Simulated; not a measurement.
**Si4Ag (slab): density, localisation and related maps**

The calculation's input:

```
crystal:
  lattice:
    - [3.8675357018, 0.0, 0.0]
    - [0.0, 3.8675357018, 0.0]
    - [0.0, 0.0, 19.6115149105]
  atoms:
    - { symbol: Si, position: [0.0, 0.5, 0.203961806] }
    - { symbol: Si, position: [0.0, 0.0, 0.273685148] }
    - { symbol: Si, position: [0.5, 0.0, 0.3452315356] }
    - { symbol: Si, position: [0.5, 0.5, 0.4136098077] }
    - { symbol: Ag, position: [1.0, 0.75, 0.4709321391], spin: 1.0 }
basis:
  ecutwfc: 420
kpoints:
  mp_grid: { grid: [7, 7, 1] }
hamiltonian:
  xc: pbe
  pseudopotentials: { kind: paw, paw: { folder: soft_1 } }
scf:
  occupations: { method: gaussian, width: 0.05 }
output:
  forces: true
  eigenvalues: true
  populations: true
  write_density: true
  write_potential: true
  elf: true
  volumetric_format: npy
magnetization:
  spin_polarized: true
relax:
  adjacent_minimum: "off"
  f_tol: 0.025
  max_steps: 16
  constraints: [{ sites: [0, 1, 2, 3] }, { sites: [4], fix: xy }]
efield:
  axis: 3
  dipole_correction: true
  ramp_width: 0.04
```

Launched as:

```sh
dft run input.yaml --threads 1 --pin off --max-ram 3072MiB --backend cpu --events-out ev --progress --plain --runs-dir out
```

The fields are those of the run's last geometry, not of the input's.

A point of a scan over the structure, not its minimum; PAW files of the earlier set (soft_1); the program warned that a starting moment wasn't kept; spin-polarised, but the moments vanished.

All numbers below come from DFT PBE, scalar-relativistic, plane waves, PAW.

In a PAW calculation such maps are meaningful between the atoms, not at the nuclei.

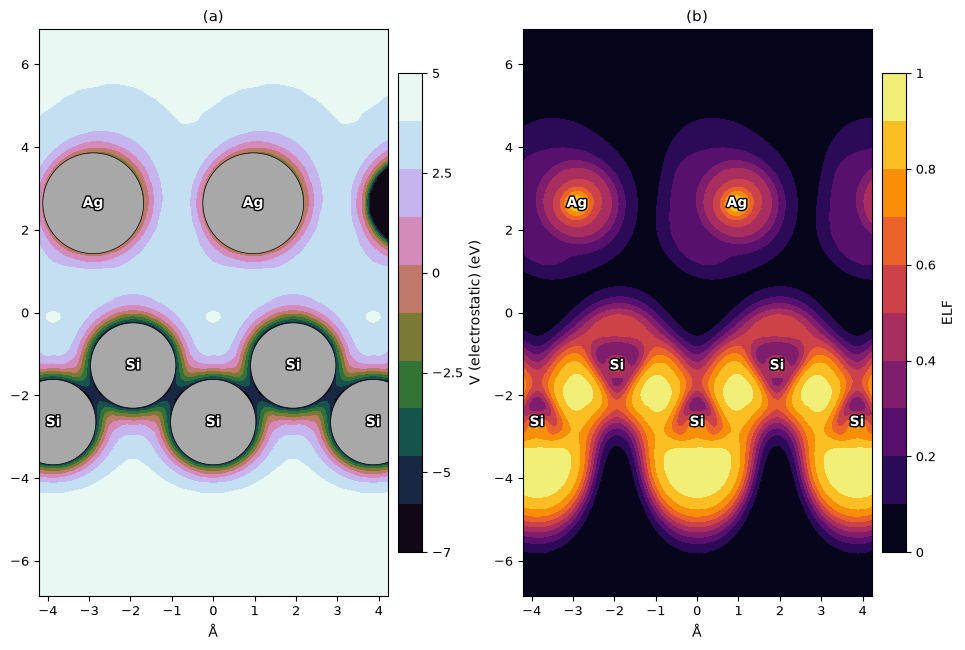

Figure 1. (a) electrostatic potential (local pseudopotential plus Hartree) felt by an electron; (b) electron localisation function on the (100) plane of the calculation cell, a cut from vacuum to vacuum. Grey discs cover the atomic cores in the potential map.

**Describe what can be read from this map.**

- The section cuts through Si and Ag sites.
- Si–Si (2.37 Å): the ELF peaks at about 0.95 between the atoms.
- The ELF also peaks beside Si, away from the bonds: lone-pair regions.
- The features right at Ag lie inside the PAW spheres, where the map follows smoothed inner orbitals and isn't to be read closely.
- Outside the cores the potential energy rises away from the atoms and is highest in the vacuum; its zero is arbitrary.

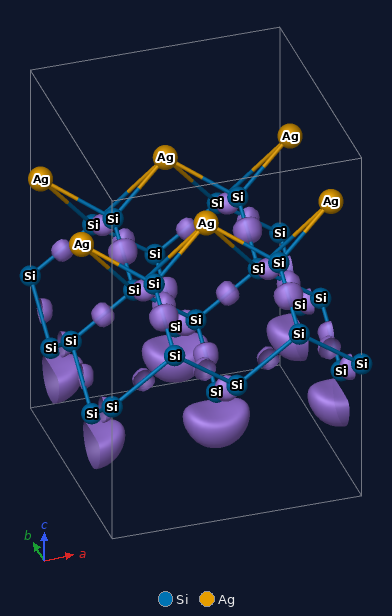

Figure 2. Isosurface of the electron localisation function at 0.9 (purple), seen at an oblique angle. Core shells and regions of very low density are left out. Sticks mark near contacts.

**Identify the bonds, lone pairs and shells in this picture.**

The surface consists of six regions between bonded Si–Si atoms and one lobe on Si, pointing away from the bonds (lone pairs), counted in one cell of 5 atoms. Counts are for one cell; the picture repeats the cell along the surface.


Si–Si (2.35 Å): the ELF peaks at about 0.95 between the atoms. Si–Ag (2.46 Å): the ELF peaks at about 0.75 in the valence shell of Si, 0.9 Å from its nucleus, and is about 0.40 at the midpoint.

**Does the calculation make it a metal, or give it a gap?**

It is metallic or semimetallic at this level of theory: no gap opens.

The PBE relaxation behind this (5 atoms in its input) needed 2.9 min on one thread of Arm Neoverse V2, with a peak memory of 0.52 GiB. The host was shared with other jobs. The program was a development build.
